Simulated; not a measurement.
# Phonon dispersion of Bi

Bi (space group P6₃/mmc, No. 194); a = 4.273 Å and c = 4.212 Å. Frequencies computed with PBEsol by linear response on a 3 × 3 × 4 mesh of wavevectors (a plane-wave cutoff of 420 eV and 12 × 12 × 12 k-points), at the computed lattice constants.

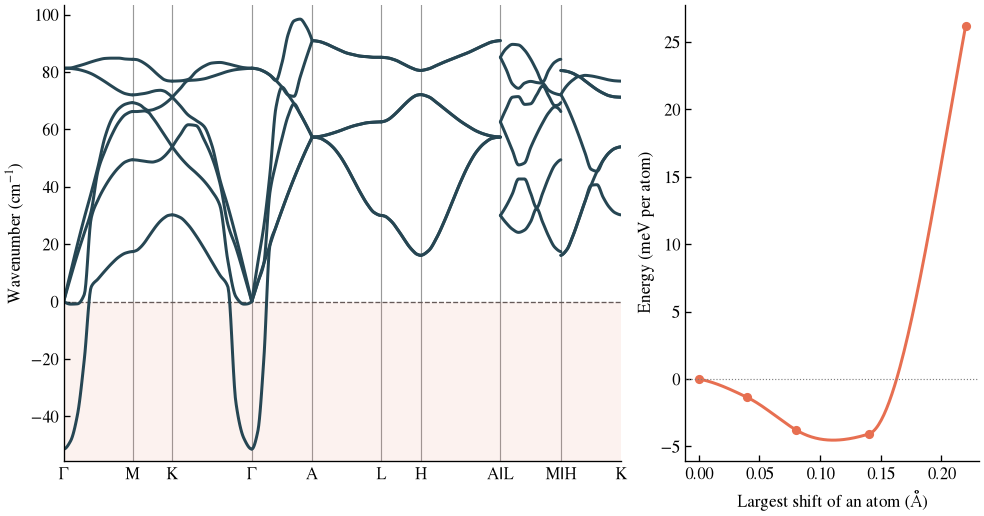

What lies below zero in the plot are imaginary frequencies. One branch dips below zero; the softest mode has 51.4i cm⁻¹, at Γ. In the harmonic approximation the energy therefore falls when the atoms are displaced along that mode, so this structure of Bi isn't a minimum of the energy with PBEsol. The right-hand panel shows the energy as the atoms are moved along this pattern in the fixed cell: it falls to −4.1 meV per atom at a shift of about 0.14 Å and then rises again, one side of a double well. Whether the structure survives at higher temperature isn't settled by this: that takes anharmonic calculations.

This is not the usual form of Bi, which has the space group R3̄m.

Run time: 4 min on 4 threads of Arm Neoverse V2, shared host (DFPT phonons, PBEsol, Bi, 2 atoms, k-mesh 12×12×12, cutoff 420 eV, q-mesh 3×3×4).
